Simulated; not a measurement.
## Al2O3 (R-3c):Ge_Al, thermodynamic levels from a 80-atom cell

Wanted: the transition levels of a substitutional impurity in Al2O3 (R-3c), from a cell of 80 host atoms with 1 Al taken out and 1 Ge put in.

Main program and level: unnamed code; place-levels on PBEsol runs: charge-transition levels and formation energies with image-charge correction and potential alignment at the atomic sites; PAW set soft_1.

The experiments to compare with:

For Al2O3, alpha (corundum) (high-purity reference sample), “Multi-petahertz electron interference in Cr:Al2O3 solid-state material” (2018, pmc:5906618) quotes earlier work: band gap (optical band gap of host from absorption) 8.7 eV [literature value quoted for a high-purity sample; optical absorption edge, temperature …].

Most raw output is cut from this account.

### Step 1. Starting point

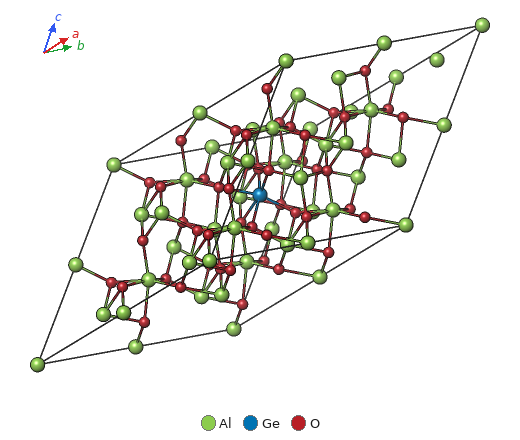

The cell as given, from a free direction (aluminium green, germanium blue, oxygen red). Bonds to atoms that aren't drawn are left out. Some periodic images of atoms are drawn too.

The cell holds 80 atoms: 31 Al, 1 Ge and 48 O. Cell: a = 10.278 Å, b = 10.278 Å, c = 10.278 Å, α = 55.3°, β = 55.3°, γ = 55.3°. It derives from Al2O3 (space group R-3c). Nearest the centre at fractional (0.426, 0.426, 0.426): Ge2 at 0.00 Å, O49 at 1.86 Å, O20 at 1.86 Å, O26 at 1.86 Å, O47 at 1.97 Å, O25 at 1.97 Å, O18 at 1.97 Å, Al1 at 2.66 Å.

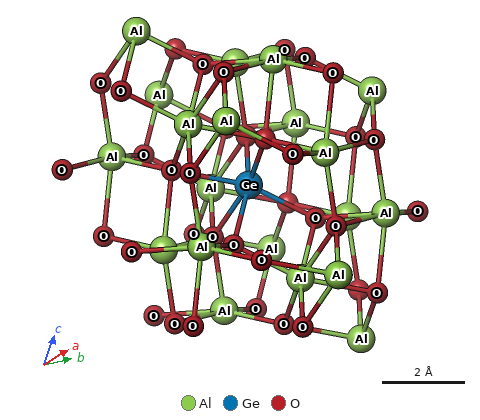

The atoms within 5 Å of the centre.

As a file:

Known beforehand: the electronic dielectric constant, (3.29, 3.29, 3.26), and the static one, (9.66, 9.66, 11.75), from a response run on this crystal (DFPT, PBEsol) at that run's own cell.

The cell's shortest repeat is 9.5 Å.

### Step 2. Charge states

Levels follow from differences of total energies between charge states, each relaxed by itself.

Each atom starts 0.05 Å or so off its site in a random direction: a symmetric start keeps its symmetry, and would miss off-centre moves and Jahn–Teller distortions. Forces are taken at one point at (¼, ¼, ¼). The cell holds 1 electron more than the neutral one, with a uniform background that keeps it neutral on the whole.

The sampling was tested on the host first: at the k-points planned (1x1x1 shifted 0.25 0.25 0.25) its energy lies 0.004 eV an atom from the dense-mesh value, under the bound of 0.02 eV set for this test; that bounds the host's error, not the defect's.

One state's input; the others differ in charge, spin, start and seed, and in occupations where the table says so.

qm1.relax/input.yaml

```yaml
crystal:
  lattice:
    - [2.38665266, 1.37793456, 4.33762254]
    - [-2.38665266, 1.37793456, 4.33762254]
    - [0.0, -2.75586912, 4.33762254]
  atoms:
    - { symbol: Al, position: [0.6479532, 0.6479532, 0.6479532] }
    - { symbol: Al, position: [0.8520468, 0.8520468, 0.8520468] }
    - { symbol: Al, position: [0.1479532, 0.1479532, 0.1479532] }
    - { symbol: Al, position: [0.3520468, 0.3520468, 0.3520468] }
    - { symbol: O, position: [0.44416831, 0.05583169, 0.75] }
    - { symbol: O, position: [0.94416831, 0.25, 0.55583169] }
    - { symbol: O, position: [0.05583169, 0.75, 0.44416831] }
    - { symbol: O, position: [0.75, 0.44416831, 0.05583169] }
    - { symbol: O, position: [0.25, 0.55583169, 0.94416831] }
    - { symbol: O, position: [0.55583169, 0.94416831, 0.25] }
  supercell: [2, 2, 2]
  defects: [{ substitution: { at: 1, symbol: Ge } }]
total_charge: -1
basis:
  ecutwfc: 420
  xc_grid: 2
hamiltonian:
  xc: pbesol
  pseudopotentials: { kind: paw, paw: { folder: soft_1 }, xc_functional: pbe }
kpoints:
  mp_grid: { grid: [1, 1, 1], shift: [0.25, 0.25, 0.25] }
scf:
  occupations: { method: fixed }
  max_iter: 100
output:
  forces: true
  charged_corrections: { epsilon: [3.29, 3.29, 3.26], static_epsilon: [9.66, 9.66, 11.75] }
relax:
  f_tol: 0.02
  max_steps: 80
  random_displacement: { amplitude: 0.05, seed: 7693 }
checkpoint:
  write: "../qm1.relax.run"
  compress: false
  write_wavefunctions: true
  write_every: 100000
```

Run with:

```console
dft run input.yaml --threads 4 --pin off --max-ram 7536MiB --backend cpu --events-out ev --progress --plain --runs-dir out
```

Defect states can disperse in a cell of this size, so the energy is taken again at a 2×2×2 shifted mesh, on the relaxed structure.

The run of this state that the levels use, under PBEsol:

qm1.point/input.yaml

```yaml
crystal:
  checkpoint: "../qm1.relax.run"
  host: checkpoint
total_charge: -1
basis:
  ecutwfc: 420
  xc_grid: 2
hamiltonian:
  xc: pbesol
  pseudopotentials: { kind: paw, paw: { folder: soft_1 }, xc_functional: pbe }
kpoints:
  mp_grid: { grid: [2, 2, 2], shift: [0.5, 0.5, 0.5] }
scf:
  occupations: { method: fermi_dirac, width: 0.01 }
  max_iter: 100
output:
  forces: true
  eigenvalues: true
  charged_corrections:
    epsilon: [3.29, 3.29, 3.26]
    static_epsilon: [9.66, 9.66, 11.75]
    defect_position: [0.426023, 0.426023, 0.426023]
  eigenstates: { localisation: true }
  populations: true
  band_densities: [{ bands: [v1, v1] }, { bands: [c1, c1] }]
  write_density: true
  write_potential: true
  volumetric_format: npy
checkpoint:
  read: "../qm1.relax.run"
  write: "../qm1.point.run"
  compress: false
  write_wavefunctions: false
  write_every: 100000
```

Relaxations under PBEsol at one point at (¼, ¼, ¼); times on 4 threads of Arm Neoverse V1, shared host:

| charge | moment (μB) | occupations | outcome | steps | largest displacement against the far atoms (Å) | time |
| --- | --- | --- | --- | --- | --- | --- |
| −1 | 0 | fixed | converged | 8 | 0.31 | 76 s |
| 0 | 1 | fixed | converged | 6 | 0.15 | 1.9 min |
| +1 | 0 | fixed | converged | 5 | 0.06 | 50 s |

Single points under PBEsol at a 2×2×2 shifted mesh; times on 4 threads of Arm Neoverse V1, shared host:

| charge | moment (μB) | occupations | outcome | time |
| --- | --- | --- | --- | --- |
| −1 | 0 | fermi-dirac | converged | 81 s |
| 0 | 1 | fermi-dirac | converged | 2.8 min |
| +1 | 0 | fermi-dirac | converged | 88 s |

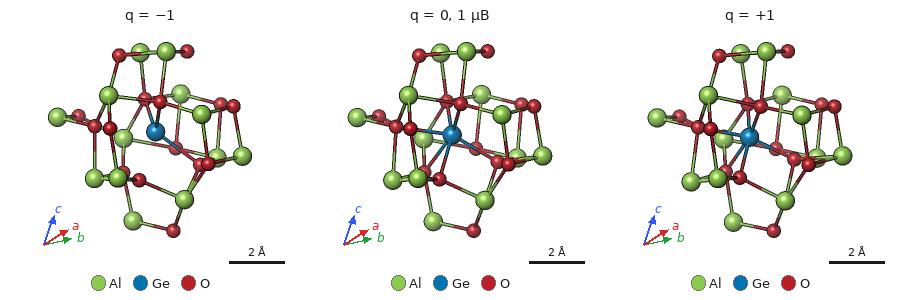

The structures near the centre after relaxation with PBEsol, by charge.

Distances (Å) from Ge2 to the nearest atoms after relaxation with PBEsol:

| charge | moment (μB) | 1. | 2. | 3. | 4. | 5. | 6. |
| --- | --- | --- | --- | --- | --- | --- | --- |
| −1 | 0 | O 2.06 | O 2.06 | O 2.06 | O 2.30 | O 2.30 | O 2.30 |
| 0 | 1 | O 1.96 | O 1.96 | O 1.96 | O 2.13 | O 2.13 | O 2.13 |
| +1 | 0 | O 1.85 | O 1.85 | O 1.85 | O 1.96 | O 1.96 | O 1.96 |

### Step 3. Levels against the band edges, PBEsol

A charged cell interacts with its images and the background, and its potential has another zero than the host's. place-levels removes the first by a point-charge model, screened by the static dielectric constant since the ions have relaxed around the charge, and the second by comparing potentials at atoms far from the defect.

The host is a run of the defect-free crystal in the same cutoffs, grids and k-points, so that basis and sampling errors cancel in part in the differences. The host is run in a cell of 10 atoms on a matching mesh. Its band edges are searched through the zone by a band path, so the gap is smaller than, or equal to, that on the mesh. Chemical potentials are energies per atom of Al (fcc) and Ge (diamond), run with the same functional and cutoff.

levels.point.yaml

```yaml
host:
  run: host.point.run
states: [qm1.point.run, q0_M1.point.run, qp1.point.run]
geometry_from:
  qm1.point.run: qm1.relax.run
  q0_M1.point.run: q0_M1.relax.run
  qp1.point.run: qp1.relax.run
  host.point.run: host.relax.run
chemical_potentials:
  Al:
    energy: -524.554572
    dataset: <sha256 of the dataset>
  Ge:
    energy: -4253.503085
    dataset: "<sha256 of the dataset>"
epsilon: [3.29, 3.29, 3.26]
static_epsilon: [9.66, 9.66, 11.75]
vertical:
  - { from: qm1.point.run, to: qm1.point_neutral.run }
  - { from: qp1.point.run, to: qp1.point_neutral.run }
```

Run with:

```console
dft place-levels levels.point.yaml -- --threads 4 --pin off --max-ram 7536MiB
```

Wall time 0.36 s (4 threads of Arm Neoverse V1, shared host).

Levels between the charges placed, in eV above the valence top:

|  | gap (eV) | (+1/0) | (0/−1) |
| --- | --- | --- | --- |
| PBEsol | 6.04 | 4.46 | 4.09 |

Corrections by state:

| charge | moment (μB) | image terms and alignment (eV) | band filling (eV) | ε used | over the lowest of its charge, as the program ranks them, band filling apart (eV) |
| --- | --- | --- | --- | --- | --- |
| +1 | 0.0 | 0.368 | - | principal values (9.66, 9.66, 11.75) | 0.000 |
| 0 | 1.0 | 0.000 | - | - | 0.000 |
| −1 | 0.0 | 0.096 | - | principal values (9.66, 9.66, 11.75) | 0.000 |

The charged structures listed were also run neutral, and place-levels reads from each pair, by the potential or the spins, how wide the charge is by which they differ; that can be the carrier of either run.

| charge | rms radius (Å) | spread where it is widest against the cell (Å) | wide from (Å) | reading |
| --- | --- | --- | --- | --- |
| +1 | 2.4 | 1.41 | 1.36 | wide |
| −1 | 2.1 | 1.20 | 1.36 | narrow |

The neutral runs of these pairs need not share the spin of the lowest neutral state, and very wide values only mean spread over the cell.

From the program's caveats on the states, each cut to its opening words:

- charge +1: it parts from the run at its places by a charge that spreads by about 1.4 Å along one vector (1.4 Å or more is wide), by its potential at epsilon [3.29, 3.29, [...]
- charge −1: its alignment with the host at atomic sites is doubtful: the mean over the far sites moves by -0.0723 eV from their farther parts to their nearer, more than [...]
- charge −1: its displacements don't fall off away from the defect: farther atoms stand 0.014 Å off the host's places

Chemical potentials of the elements' reference phases, run alike. Formation energies (elemental references), with the Fermi level at the valence top and at the conduction bottom (gap 6.04 eV):

| charge | at valence top (eV) | at conduction bottom (eV) | correction included (eV) |
| --- | --- | --- | --- |
| +1 | 1.72 | 7.76 | 0.37 |
| 0 | 6.18 | 6.18 | 0.00 |
| −1 | 10.27 | 4.23 | 0.10 |

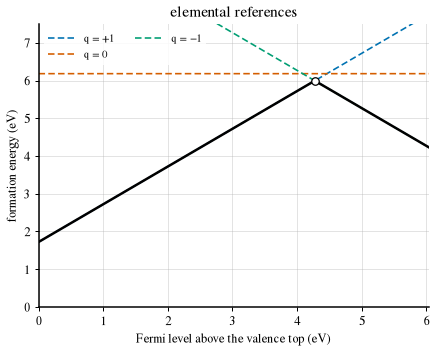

Formation energy against Fermi level; the thick line follows the lowest charge state and circles mark the transition levels.

### Step 4. Effect of the sampling

The relaxations' own energies give the levels at their sampling, for comparison.

levels.relax_mesh.yaml

```yaml
host:
  run: host.relax.run
states: [qm1.relax.run, q0_M1.relax.run, qp1.relax.run]
chemical_potentials:
  Al:
    energy: -524.554572
    dataset: <sha256 of the dataset>
  Ge:
    energy: -4253.503085
    dataset: "<sha256 of the dataset>"
```

Run with:

```console
dft place-levels levels.relax_mesh.yaml -- --threads 4 --pin off --max-ram 7536MiB
```

It took 0.12 s on 4 threads.

Levels between neighbouring charges, in eV above the valence top:

|  | gap (eV) | (+1/0) | (0/−1) |
| --- | --- | --- | --- |
| one point at (¼, ¼, ¼) | 6.04 | 4.40 | 4.02 |
| a 2×2×2 shifted mesh | 6.04 | 4.46 | 4.09 |

Going from one point at (¼, ¼, ¼) to a 2×2×2 shifted mesh moves the levels that carry no band-filling term by up to 0.06 eV and formation energies against the elements by up to 0.11 eV.

### Step 5. Summary of results

```yaml
gap_of_the_host: 6.04 eV (PBEsol)
level_plus_1_over_0: 4.46 eV above the valence top, not a change between lowest states
level_0_minus_1: 4.09 eV above the valence top, not a change between lowest states
level_plus_1_minus_1: 4.27 eV above the valence top
lowest_of_the_charges_placed_just_above_the_valence_top_0p02_ev: +1
lowest_of_the_charges_placed_just_below_the_conduction_bottom_0p02_ev: −1
lowest_formation_energy_at_mid_gap_of_the_charges_run_elemental_references: 4.74 eV
```

Of the charges placed (−1, 0 and +1), the lowest changes at 4.27 eV (+1/−1) above the valence top, in a gap of 6.04 eV. (+1/−1) passes over charge 0, which lies 0.19 eV above the two there; a lower structure or spin state of it, if missed, would change that. Charges above +1 and below −1 were not placed, so these runs say nothing of levels that involve them. States placed: +1 at 0 μB; 0 at 1 μB; −1 at 0 μB. Other spin states or structures, where not listed, weren't placed. Ge is taken at its element; compounds, which aren't counted here, bound the chemical potentials and would shift these formation energies. Going from one point at (¼, ¼, ¼) to a 2×2×2 shifted mesh moves the levels that carry no band-filling term by up to 0.06 eV and formation energies against the elements by up to 0.11 eV. The program doubts the alignment of potentials for at least one state, a sign that the cell is small. Limits: PBEsol makes the gap too small and tends to spread out bound carriers; where a gas molecule sets a chemical potential or the host's formation energy, its binding is uncorrected.

Comparison with the measured values:

```
                                                                                                 quantity  measured           PBEsol
band gap (least gap of the host; the measured gap is an optical one, which needn't be the least gap) (eV)       8.7  6.04 (-2.66 eV)
```

Measured values from pmc:5906618 (2018).

How well it matches: The band gap is off by -2.66 eV: a clear miss. Local and semilocal functionals usually give gaps below the measured ones. An optical gap can lie under the band gap by the exciton's binding. Zero-point and thermal motion shift the measured gap.

[Logs are printed without paths, hosts, clocks, repeated set-up lines and the standing remarks that a program may print on its own settings, such as how far it seeks lower states.]

[Hosts, paths, dates, database ids (printed as entryN), source tags and the programs' standing remarks are cut or masked in the printed files.]

[Where a table of states has a column of steps, it counts the stored structures, which are thinned; the runs took as many ionic steps or more.]

[A defect's name tells the site on which it was built; relaxed atoms can leave that site.]

[For some hosts the program warned that the k-mesh of the response run may be too coarse for force constants and the static dielectric constant; such warnings are not shown here.]
